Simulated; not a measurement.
**NaF: geometry relaxation**

NaF (2 atoms in the cell), computed with DFT, PBE, PAW with the program's default frozen-core files, scalar-relativistic, no spin polarisation.

The structure derives from an entry of the Crystallography Open Database. It belongs to a series of runs on one base structure; here: cell and atoms relaxed, PAW files. Figures and captions count atoms from 1; the log counts them from 0 in places.

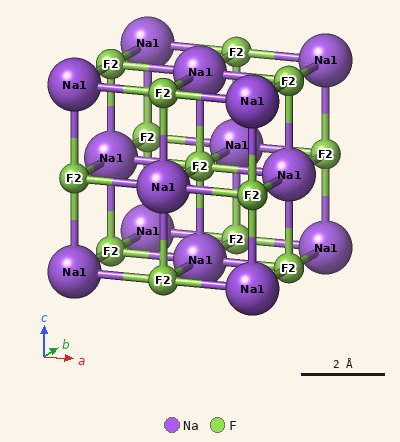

Figure 1. The structure as given in the input (ball-and-stick view of the cell 4 times as large as that of the calculation, set on its symmetry axes, seen slightly off an axis; atoms are numbered from 1 in the order of the input). An atom can appear more than once, as a periodic image. Near neighbours in the periodic cell (some may lie outside the picture): Na has 6 F at 2.32 Å; F has 6 Na at 2.32 Å.

## The input
```yaml
crystal:
  lattice:
    - [0.0, 2.32, 2.32]
    - [2.32, 0.0, 2.32]
    - [2.32, 2.32, 0.0]
  atoms:
    - { symbol: Na, position: [0.0, 0.0, 0.0] }
    - { symbol: F, position: [0.5, 0.5, 0.5] }
kpoints:
  mp_grid: { grid: [11, 11, 11] }
scf:
  occupations: { method: fermi_dirac, width: 0.02 }
hamiltonian:
  xc: pbe
  pseudopotentials: { kind: paw }
output:
  forces: true
  stress: true
relax:
  f_tol: 0.005
  max_steps: 50
  cell: {}
```

Hardware: 1 thread of Arm Neoverse V1, 112 GiB of memory available, shared host.

Launch command:
```bash
dft run input.yaml --threads 1 --pin off --max-ram 2048MiB --backend cpu --events-out ev --progress --plain --runs-dir out
```

## Log
```
Engine: dft, aarch64-unknown-linux-gnu
Pseudopotentials: kind: paw
Pseudopotential: Na, paw, valence charge 9, recommended cutoff 420 eV (normal), Na.paw
Pseudopotential: F, paw, valence charge 7, recommended cutoff 420 eV (normal), F.paw
Functional definition: PBE
  parameter kappa = 0.804
  parameter beta = 0.06672455060314922
  exchange = pbe_x(kappa = kappa, mu = beta*pi^2/3)
  correlation = pbe_c(beta = beta)
Crystal: 2 atoms, lattice volume = 24.974 Å³
Basis set: ecut = 420 eV, 531 PW (Γ), exchange–correlation on 48×48×48 points (8 copies of the dense FFT grid, shifted against one another)
Bands: 12, of which v1, the nominal top of the filled ones, is band 8 counted from 1 (7 counted from 0)
Symmetry: 48 space group operations
Space group: Fm-3m (ITA 225), of the structure as read, at distance tolerance 2.9e-5 Å
k-points: 56 of 1331
Non-local potential: Na, projectors of the file, l = 0: 3, l = 1: 2, l = 2: 1
Non-local potential: F, projectors of the file, l = 0: 2, l = 1: 2, l = 2: 1
PAW form: soft (Blöchl's): semilocal exchange-correlation on the pseudo side does not see the compensation charge
PAW one-centre angular grid: Na, 110 points (default); XC on 64 Gauss nodes
PAW one-centre angular grid: F, 110 points (default); XC on 64 Gauss nodes
Initial density: superposition of atomic densities (neutral atoms: chi_scale 0, normalization atom), corrected by the library's trained network
Initial wavefunctions: pseudopotential atomic-orbital guess
Functional: x = pbe(κ = 0.804, μ = 0.2195149727645171), c = pbe(β = 0.06672455060314922)
SCF iter   1: F=—  HF=-2297.425782 eV  |F-HF|=—  |Δ(HF+E_count)|=         —  Δρ=7.45e-4  dr2=9.18e-5  ethr=1.77e-3  ⟨swp⟩=5.9  Hψ=3795  notcnv=0
preconditioner: auto → none  [insulator: Δε(μ)=6.290 eV  Ē_g=26.374 eV  σ=0.020 eV  W_gap=1.00  n_scr=8 (ndim 8)  ℏωp=27.8 eV  f_vac=0.108  D(μ)=0.00/eV (n_scr^D=0)  ε∞_Penn≈2.1]
SCF iter   2: F=—  HF=-2297.425404 eV  |F-HF|=—  |Δ(HF+E_count)|=   3.78e-4  Δρ=1.02e-3  dr2=1.48e-4  ethr=5.74e-7  ⟨swp⟩=2.4  Hψ=1682  notcnv=0
SCF iter   3: F=—  HF=-2297.425377 eV  |F-HF|=—  |Δ(HF+E_count)|=   2.74e-5  Δρ=3.38e-4  dr2=1.37e-5  ethr=5.74e-7  ⟨swp⟩=2.0  Hψ=818  notcnv=0
SCF iter   4: F=—  HF=-2297.425392 eV  |F-HF|=—  |Δ(HF+E_count)|=   1.50e-5  Δρ=3.66e-5  dr2=1.14e-7  ethr=8.53e-8  ⟨swp⟩=2.1  Hψ=880  notcnv=0
SCF iter   5: F=—  HF=-2297.425393 eV  |F-HF|=—  |Δ(HF+E_count)|=   1.14e-6  Δρ=4.34e-5  dr2=3.25e-7  ethr=7.14e-10  ⟨swp⟩=2.0  Hψ=1094  notcnv=0
SCF iter   6: F=-2297.425393 eV  HF=-2297.425393 eV  |F-HF|=4.01e-8  |Δ(HF+E_count)|=   8.48e-8  Δρ=1.59e-5  dr2=4.45e-8  ethr=6.25e-10  ⟨swp⟩=2.0  Hψ=2165  notcnv=0
SCF 1 converged in 6 iterations: F = -2297.425393 eV  dr2 = 4.45e-8
  greatest PAW one-centre occupation: 0.999 electrons in one spin orbital (limit 2), on the Na atom at site 0 (counted from 0), in its partial waves of l = 0
relax step   1: F+E_penalty+E_count = -2297.42539276 eV  Δ(F+E_penalty+E_count) = +0.000e0 eV  max|allowed force component| = 1.813e-29 eV/Å  Δτ_max = 0.0000 Å  P = +1.924 GPa  Ω = 24.974 Å³  (6 SCF iters, dr2 threshold 1.00e-7 eV, accepted)
Crystal: 2 atoms, lattice volume = 25.324 Å³
Initial density: handed on by an earlier stage of this run
Initial wavefunctions: those handed on with the density
iter 1 solved again at ethr=2.16e-6 eV; its pass at ethr=3.10e-3 eV (dr2=3.45e-4 eV) is discarded
SCF iter   1: F=—  HF=-2297.427909 eV  |F-HF|=—  |Δ(HF+E_count)|=         —  Δρ=1.23e-3  dr2=3.96e-4  ethr=2.16e-6  ⟨swp⟩=2.2  Hψ=4714  notcnv=0
preconditioner: auto → none  [insulator: Δε(μ)=6.249 eV  Ē_g=26.255 eV  σ=0.020 eV  W_gap=1.00  n_scr=8 (ndim 8)  ℏωp=27.6 eV  f_vac=0.108  D(μ)=0.00/eV (n_scr^D=0)  ε∞_Penn≈2.1]
SCF iter   2: F=—  HF=-2297.427752 eV  |F-HF|=—  |Δ(HF+E_count)|=   1.57e-4  Δρ=8.55e-4  dr2=7.74e-5  ethr=2.16e-6  ⟨swp⟩=2.0  Hψ=1219  notcnv=0
SCF iter   3: F=—  HF=-2297.427710 eV  |F-HF|=—  |Δ(HF+E_count)|=   4.25e-5  Δρ=2.53e-4  dr2=1.01e-5  ethr=4.84e-7  ⟨swp⟩=2.0  Hψ=842  notcnv=0
SCF iter   4: F=—  HF=-2297.427708 eV  |F-HF|=—  |Δ(HF+E_count)|=   1.58e-6  Δρ=1.02e-4  dr2=1.56e-6  ethr=6.32e-8  ⟨swp⟩=1.1  Hψ=680  notcnv=0
SCF iter   5: F=-2297.427708 eV  HF=-2297.427708 eV  |F-HF|=2.64e-8  |Δ(HF+E_count)|=   3.19e-8  Δρ=1.79e-5  dr2=5.62e-8  ethr=1.25e-9  ⟨swp⟩=2.5  Hψ=2481  notcnv=0
SCF 2 converged in 5 iterations: F = -2297.427708 eV  dr2 = 5.62e-8
relax step   2: F+E_penalty+E_count = -2297.42770834 eV  Δ(F+E_penalty+E_count) = -2.316e-3 eV  max|allowed force component| = 1.371e-29 eV/Å  Δτ_max = 0.0000 Å  P = +1.114 GPa  Ω = 25.324 Å³  energy of the carried Pulay correction = -9.928e-4 eV  (5 SCF iters, dr2 threshold 2.00e-7 eV, accepted)
Crystal: 2 atoms, lattice volume = 25.821 Å³
iter 1 solved again at ethr=4.83e-6 eV; its pass at ethr=3.10e-3 eV (dr2=7.73e-4 eV) is discarded
SCF iter   1: F=—  HF=-2297.428449 eV  |F-HF|=—  |Δ(HF+E_count)|=         —  Δρ=1.73e-3  dr2=8.04e-4  ethr=4.83e-6  ⟨swp⟩=1.2  Hψ=4742  notcnv=0
preconditioner: auto → none  [insulator: Δε(μ)=6.160 eV  Ē_g=26.098 eV  σ=0.020 eV  W_gap=1.00  n_scr=8 (ndim 8)  ℏωp=27.3 eV  f_vac=0.126  D(μ)=0.00/eV (n_scr^D=0)  ε∞_Penn≈2.1]
SCF iter   2: F=—  HF=-2297.428136 eV  |F-HF|=—  |Δ(HF+E_count)|=   3.13e-4  Δρ=1.22e-3  dr2=1.61e-4  ethr=4.83e-6  ⟨swp⟩=2.1  Hψ=1239  notcnv=0
SCF iter   3: F=—  HF=-2297.428081 eV  |F-HF|=—  |Δ(HF+E_count)|=   5.47e-5  Δρ=3.61e-4  dr2=2.18e-5  ethr=1.01e-6  ⟨swp⟩=2.0  Hψ=848  notcnv=0
SCF iter   4: F=—  HF=-2297.428078 eV  |F-HF|=—  |Δ(HF+E_count)|=   3.27e-6  Δρ=1.47e-4  dr2=3.38e-6  ethr=1.36e-7  ⟨swp⟩=1.2  Hψ=687  notcnv=0
SCF iter   5: F=-2297.428078 eV  HF=-2297.428078 eV  |F-HF|=6.32e-8  |Δ(HF+E_count)|=   8.01e-8  Δρ=2.61e-5  dr2=1.22e-7  ethr=1.25e-9  ⟨swp⟩=2.7  Hψ=2534  notcnv=0
SCF 3 converged in 5 iterations: F = -2297.428078 eV  dr2 = 1.22e-7
relax step   3: F+E_penalty+E_count = -2297.42807814 eV  Δ(F+E_penalty+E_count) = -3.698e-4 eV  max|allowed force component| = 6.352e-30 eV/Å  Δτ_max = 0.0000 Å  P = +0.032 GPa  Ω = 25.821 Å³  energy of the carried Pulay correction = -2.380e-3 eV  (5 SCF iters, dr2 threshold 2.00e-7 eV, accepted)
Initial wavefunctions: pseudopotential atomic-orbital guess (no wavefunctions were taken with the density)
iter 1 solved again at ethr=6.67e-7 eV; its pass at ethr=3.10e-3 eV (dr2=1.07e-4 eV) is discarded
SCF iter   1: F=—  HF=-2297.428973 eV  |F-HF|=—  |Δ(HF+E_count)|=         —  Δρ=6.45e-4  dr2=8.28e-6  ethr=6.67e-7  ⟨swp⟩=2.2  Hψ=5380  notcnv=0
preconditioner: auto → none  [insulator: Δε(μ)=6.123 eV  Ē_g=26.110 eV  σ=0.020 eV  W_gap=1.00  n_scr=8 (ndim 8)  ℏωp=27.3 eV  f_vac=0.117  D(μ)=0.00/eV (n_scr^D=0)  ε∞_Penn≈2.1]
SCF iter   2: F=—  HF=-2297.430534 eV  |F-HF|=—  |Δ(HF+E_count)|=   1.56e-3  Δρ=3.24e-4  dr2=5.47e-6  ethr=5.17e-8  ⟨swp⟩=2.0  Hψ=1181  notcnv=0
SCF iter   3: F=—  HF=-2297.430821 eV  |F-HF|=—  |Δ(HF+E_count)|=   2.87e-4  Δρ=1.98e-4  dr2=4.65e-7  ethr=3.42e-8  ⟨swp⟩=2.0  Hψ=840  notcnv=0
SCF iter   4: F=—  HF=-2297.431037 eV  |F-HF|=—  |Δ(HF+E_count)|=   2.16e-4  Δρ=3.42e-5  dr2=5.58e-8  ethr=2.91e-9  ⟨swp⟩=2.0  Hψ=1061  notcnv=0
SCF iter   5: F=—  HF=-2297.431042 eV  |F-HF|=—  |Δ(HF+E_count)|=   4.65e-6  Δρ=4.87e-6  dr2=2.64e-9  ethr=3.49e-10  ⟨swp⟩=2.0  Hψ=840  notcnv=0
SCF iter   6: F=-2297.431042 eV  HF=-2297.431042 eV  |F-HF|=2.85e-10  |Δ(HF+E_count)|=   7.27e-8  Δρ=4.69e-7  dr2=1.87e-11  ethr=1.00e-12  ⟨swp⟩=4.0  Hψ=3073  notcnv=0
SCF 4 converged in 6 iterations: F = -2297.431042 eV  dr2 = 1.87e-11
relax step   4: F+E_penalty+E_count = -2297.43104200 eV  Δ(F+E_penalty+E_count) = -2.964e-3 eV  max|allowed force component| = 7.461e-30 eV/Å  Δτ_max = 0.0000 Å  P = +0.271 GPa  Ω = 25.821 Å³  stress off target by 2.71e-1 GPa  SCF on the basis re-selected at this cell (its energy is not comparable with the rows above)  (6 SCF iters)
basis re-selected at this cell: Δ(F+E_penalty+E_count) = -2.964e-3 eV, ΔP = +0.239 GPa vs the last step (what re-selecting the basis moved, of the pressure what is left beyond the Pulay correction that the steps carried, after the strain that the cell walked since its last selection, with what the two solves' SCF thresholds leave and, on support functions, any second-order correction that the steps lacked; it is no measure of the basis error at this ecutwfc). This SCF's stress stands 2.71e-1 GPa from its target on what of the cell is left free (relax.cell.stress_tol is 5.00e-2 GPa) and its largest allowed force component is 7.46e-30 eV/Å (relax.f_tol is 5.00e-3 eV/Å): not within both, so this SCF does not close the relaxation
Crystal: 2 atoms, lattice volume = 25.949 Å³
iter 1 solved again at ethr=3.32e-7 eV; its pass at ethr=3.10e-3 eV (dr2=5.31e-5 eV) is discarded
SCF iter   1: F=—  HF=-2297.430840 eV  |F-HF|=—  |Δ(HF+E_count)|=         —  Δρ=4.49e-4  dr2=5.44e-5  ethr=3.32e-7  ⟨swp⟩=2.6  Hψ=4628  notcnv=0
preconditioner: auto → none  [insulator: Δε(μ)=6.103 eV  Ē_g=26.066 eV  σ=0.020 eV  W_gap=1.00  n_scr=8 (ndim 8)  ℏωp=27.3 eV  f_vac=0.126  D(μ)=0.00/eV (n_scr^D=0)  ε∞_Penn≈2.1]
SCF iter   2: F=—  HF=-2297.430805 eV  |F-HF|=—  |Δ(HF+E_count)|=   3.46e-5  Δρ=3.34e-4  dr2=1.24e-5  ethr=3.32e-7  ⟨swp⟩=2.0  Hψ=1049  notcnv=0
SCF iter   3: F=—  HF=-2297.430802 eV  |F-HF|=—  |Δ(HF+E_count)|=   2.91e-6  Δρ=9.30e-5  dr2=1.46e-6  ethr=7.73e-8  ⟨swp⟩=2.0  Hψ=846  notcnv=0
SCF iter   4: F=-2297.430802 eV  HF=-2297.430802 eV  |F-HF|=1.50e-8  |Δ(HF+E_count)|=   2.69e-7  Δρ=3.41e-5  dr2=1.67e-7  ethr=1.15e-9  ⟨swp⟩=3.0  Hψ=2463  notcnv=0
SCF 5 converged in 4 iterations: F = -2297.430802 eV  dr2 = 1.67e-7
relax step   5: F+E_penalty+E_count = -2297.43080179 eV  Δ(F+E_penalty+E_count) = +2.402e-4 eV  max|allowed force component| = 3.977e-30 eV/Å  Δτ_max = 0.0000 Å  P = +0.034 GPa  Ω = 25.949 Å³  energy of the carried Pulay correction = -3.611e-4 eV  (4 SCF iters, dr2 threshold 1.84e-7 eV, accepted)
iter 1 solved again at ethr=4.48e-7 eV; its pass at ethr=3.10e-3 eV (dr2=7.17e-5 eV) is discarded
SCF iter   1: F=—  HF=-2297.431203 eV  |F-HF|=—  |Δ(HF+E_count)|=         —  Δρ=4.79e-5  dr2=2.96e-7  ethr=4.48e-7  ⟨swp⟩=2.6  Hψ=5428  notcnv=0
preconditioner: auto → none  [insulator: Δε(μ)=6.093 eV  Ē_g=26.068 eV  σ=0.020 eV  W_gap=1.00  n_scr=8 (ndim 8)  ℏωp=27.3 eV  f_vac=0.121  D(μ)=0.00/eV (n_scr^D=0)  ε∞_Penn≈2.1]
SCF iter   2: F=—  HF=-2297.431190 eV  |F-HF|=—  |Δ(HF+E_count)|=   1.29e-5  Δρ=4.00e-5  dr2=2.44e-7  ethr=1.85e-9  ⟨swp⟩=2.0  Hψ=1120  notcnv=0
SCF iter   3: F=—  HF=-2297.431190 eV  |F-HF|=—  |Δ(HF+E_count)|=   4.63e-8  Δρ=1.51e-5  dr2=1.91e-8  ethr=1.52e-9  ⟨swp⟩=2.0  Hψ=813  notcnv=0
SCF iter   4: F=—  HF=-2297.431190 eV  |F-HF|=—  |Δ(HF+E_count)|=   1.18e-8  Δρ=4.19e-6  dr2=2.54e-9  ethr=1.19e-10  ⟨swp⟩=2.0  Hψ=1054  notcnv=0
SCF iter   5: F=—  HF=-2297.431190 eV  |F-HF|=—  |Δ(HF+E_count)|=  7.70e-10  Δρ=2.27e-6  dr2=7.65e-10  ethr=1.59e-11  ⟨swp⟩=2.3  Hψ=872  notcnv=0
SCF iter   6: F=-2297.431190 eV  HF=-2297.431190 eV  |F-HF|=5.00e-12  |Δ(HF+E_count)|=  2.10e-10  Δρ=2.17e-7  dr2=5.46e-12  ethr=1.00e-12  ⟨swp⟩=4.0  Hψ=3091  notcnv=0
SCF 6 converged in 6 iterations: F = -2297.431190 eV  dr2 = 5.46e-12
relax step   6: F+E_penalty+E_count = -2297.43118998 eV  Δ(F+E_penalty+E_count) = -3.882e-4 eV  max|allowed force component| = 7.560e-30 eV/Å  Δτ_max = 0.0000 Å  P = +0.047 GPa  Ω = 25.949 Å³  stress off target by 4.72e-2 GPa  SCF on the basis re-selected at this cell (its energy is not comparable with the rows above)  (6 SCF iters)
```

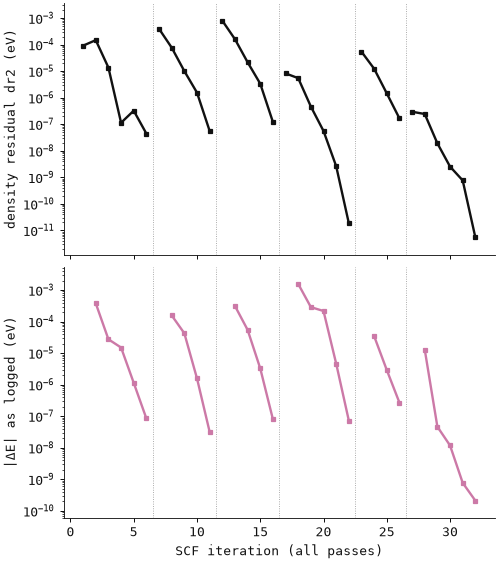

Figure 2. Convergence of the self-consistent field: density residual dr2 and size of the energy change against the SCF iteration. The dotted lines part the SCF passes of the relaxation: geometry steps, rejected trials and re-solves on a re-selected basis. The 6 passes take 4 to 6 iterations each, 32 in all.

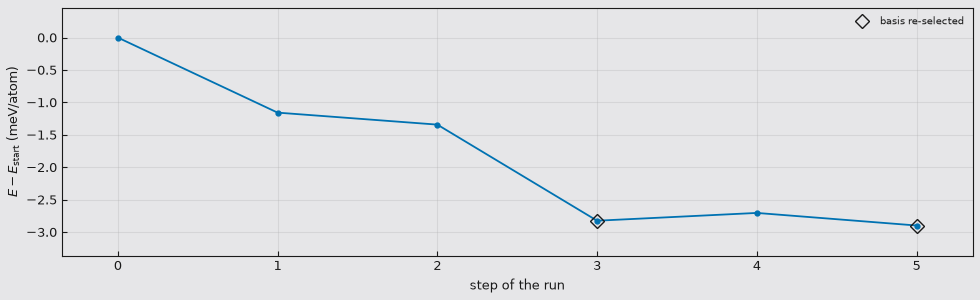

Figure 3. Progress of the relaxation, step by step (the first geometry is step 0 here and step 1 in the log).

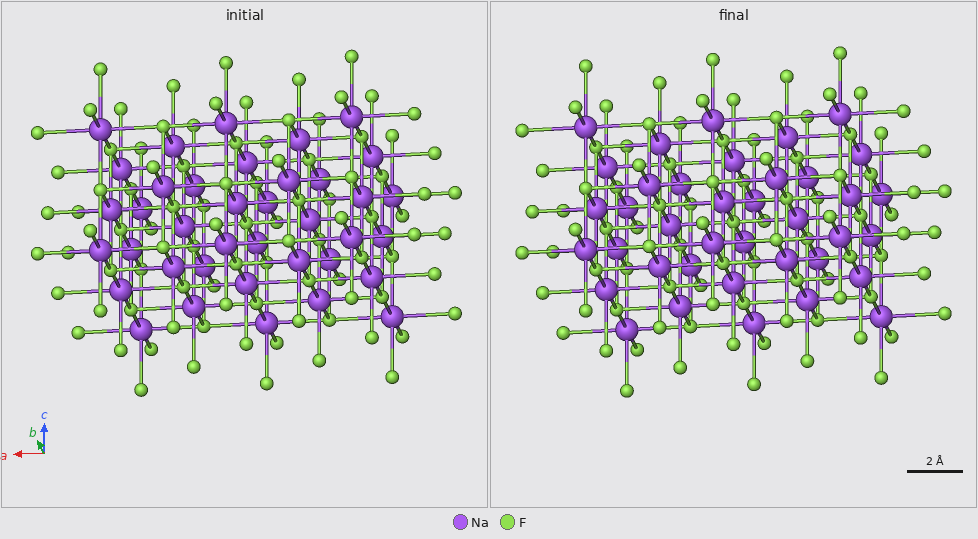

Figure 4. Before (left) and after (right) the relaxation, at one scale (ball-and-stick view of the cell 4 times as large as that of the calculation, set on its symmetry axes, repeated 2 × 2 × 1, with bonded neighbours outside it, seen at an oblique angle). The atoms keep their places relative to the cell (all moves are under 0.005 Å). Cell: a = b = c 4.640 → 4.700 Å (+1.3 %). Volume +3.9 %. Distances before and after: Na1–F2 2.320 → 2.350 Å. The space group stays Fm-3m (No. 225). Over 3 geometry steps the energy falls by 2.7 meV per atom. All forces vanish by symmetry, so only the cell relaxes. Pressure: 1.92 GPa at the start and 0.05 GPa at the end. 1 further SCF at an unchanged geometry re-selected the plane-wave basis for the new cell. The energy change given includes the shifts at the re-selections in mid-walk, which come without any move. A last SCF at the same geometry on a re-selected plane-wave basis shifts the energy by −0.2 meV per atom. (Atoms are counted from 1 in the order of the input.)

```
basis re-selected at this cell: Δ(F+E_penalty+E_count) = -3.882e-4 eV, ΔP = +0.013 GPa vs the last step (what re-selecting the basis moved, of the pressure what is left beyond the Pulay correction that the steps carried, after the strain that the cell walked since its last selection, with what the two solves' SCF thresholds leave and, on support functions, any second-order correction that the steps lacked; it is no measure of the basis error at this ecutwfc). This SCF's stress stands 4.72e-2 GPa from its target on what of the cell is left free (relax.cell.stress_tol is 5.00e-2 GPa) and its largest allowed force component is 7.56e-30 eV/Å (relax.f_tol is 5.00e-3 eV/Å): within both
SCF converged after 6 iterations
Free energy (F): -2297.431190 eV
Harris-Foulkes:  -2297.431190 eV  (|F-HF|=5.00e-12)
Internal energy: -2297.431190 eV  (E = F + TS)
E sigma→0 (E₀):  -2297.431190 eV
Fermi energy:    3.788665 eV
--- Per-component energies (eV) ---
  E_band       = -239.014158
  E_kinetic    = 328.803659
  E_local      = -1718.612773  (includes V_loc(G=0)·N_el)
  E_nonlocal   = 188.593065
  E_hartree    = 610.940438
  E_xc         = -120.081033
  E_vxc        = -154.017035  (∫ρ·V_xc dr)
  E_paw        = -463.588701  (= ΣΔE_a)
  E_vpaw       = -105.664049  (= ΣTr[D̂ρ^β])
  E_aug_tail   = 0.002105  (compensation charges beyond the density's cutoff)
  E_ewald      = -1123.487949
  E_smearing   = -0.000000  (= −TS)
  E_closure    = 0.000000  (closes the sum)
  Σ components = -2297.431190   (vs F -2297.431190, Δ=0.00e0)
--- Forces (eV/Å), atoms counted from 1 ---
  atom   1  Na    -0.00000000     0.00000000    -0.00000000
  atom   2  F      0.00000000    -0.00000000    -0.00000000
  max |Σ_I F_I| component: 1.43e-29 eV/Å
--- Stress (GPa, compression-positive) ---
        0.047239      -0.000000      -0.000000
       -0.000000       0.047239      -0.000000
       -0.000000      -0.000000       0.047239
  P = ⅓ Tr σ = 0.0472 GPa (0.472 kbar)
--- Relaxed structure (4 steps of the walk, 4 accepted, 2 SCFs on fresh bases) ---
  F+E_penalty+E_count = -2297.43118998 eV   max|allowed force component| = 7.560e-30 eV/Å   (the final SCF, on the basis selected at the relaxed cell)
  cell:  # Å, volume = 25.9486 Å³
    - [-1.0022805778574163e-34, 2.349783362039151, 2.349783362039151]
    - [2.349783362039151, 2.181456151583424e-33, 2.349783362039151]
    - [2.349783362039151, 2.349783362039151, 1.081261332341923e-33]
  atoms:
    - { symbol: Na, position: [1.3511429323689427e-37, -3.51297162325324e-37, -4.593885969104352e-37] }
    - { symbol: F, position: [0.5, 0.5, 0.5] }
```

## Trajectory as extended XYZ (Å, eV, eV/Å), 6 frames, from step=1 to step=6
```
2
Lattice="0.0000 2.3200 2.3200 2.3200 0.0000 2.3200 2.3200 2.3200 0.0000" Properties=species:S:1:pos:R:3:forces:R:3 step=1 energy=-2297.42539 pressure_GPa=1.92
Na    0.0000    0.0000    0.0000    0.0000   0.0000   0.0000
F     2.3200    2.3200    2.3200    0.0000   0.0000   0.0000
2
Lattice="0.0000 2.3308 2.3308 2.3308 0.0000 2.3308 2.3308 2.3308 0.0000" Properties=species:S:1:pos:R:3:forces:R:3 step=2 energy=-2297.42771 pressure_GPa=1.11
Na    0.0000    0.0000    0.0000    0.0000   0.0000   0.0000
F     2.3308    2.3308    2.3308    0.0000   0.0000   0.0000
2
Lattice="0.0000 2.3459 2.3459 2.3459 0.0000 2.3459 2.3459 2.3459 0.0000" Properties=species:S:1:pos:R:3:forces:R:3 step=3 energy=-2297.42808 pressure_GPa=0.03
Na    0.0000    0.0000    0.0000    0.0000   0.0000   0.0000
F     2.3459    2.3459    2.3459    0.0000   0.0000   0.0000
2
Lattice="0.0000 2.3459 2.3459 2.3459 0.0000 2.3459 2.3459 2.3459 0.0000" Properties=species:S:1:pos:R:3:forces:R:3 step=4 energy=-2297.43104 pressure_GPa=0.27
Na    0.0000    0.0000    0.0000    0.0000   0.0000   0.0000
F     2.3459    2.3459    2.3459    0.0000   0.0000   0.0000
2
Lattice="0.0000 2.3498 2.3498 2.3498 0.0000 2.3498 2.3498 2.3498 0.0000" Properties=species:S:1:pos:R:3:forces:R:3 step=5 energy=-2297.43080 pressure_GPa=0.03
Na    0.0000    0.0000    0.0000    0.0000   0.0000   0.0000
F     2.3498    2.3498    2.3498    0.0000   0.0000   0.0000
2
Lattice="0.0000 2.3498 2.3498 2.3498 0.0000 2.3498 2.3498 2.3498 0.0000" Properties=species:S:1:pos:R:3:forces:R:3 step=6 energy=-2297.43119 pressure_GPa=0.05
Na    0.0000    0.0000    0.0000    0.0000   0.0000   0.0000
F     2.3498    2.3498    2.3498    0.0000   0.0000   0.0000
```

## Results in brief

```csv
quantity,value
outcome,converged
space group (tolerance 0.01 Å),Fm-3m (225)
electrons treated,16
free energy,−2297.4312 eV
Fermi energy,3.789 eV
pressure,0.05 GPa
final volume,25.95 Å³
largest force (length of the vector) at the end,under 0.001 eV/Å
final cell,"a = 3.323 Å, b = 3.323 Å, c = 3.323 Å, α = 60.00°, β = 60.00°, γ = 60.00°"
wall time,6.8 s
peak memory,0.28 GiB
```
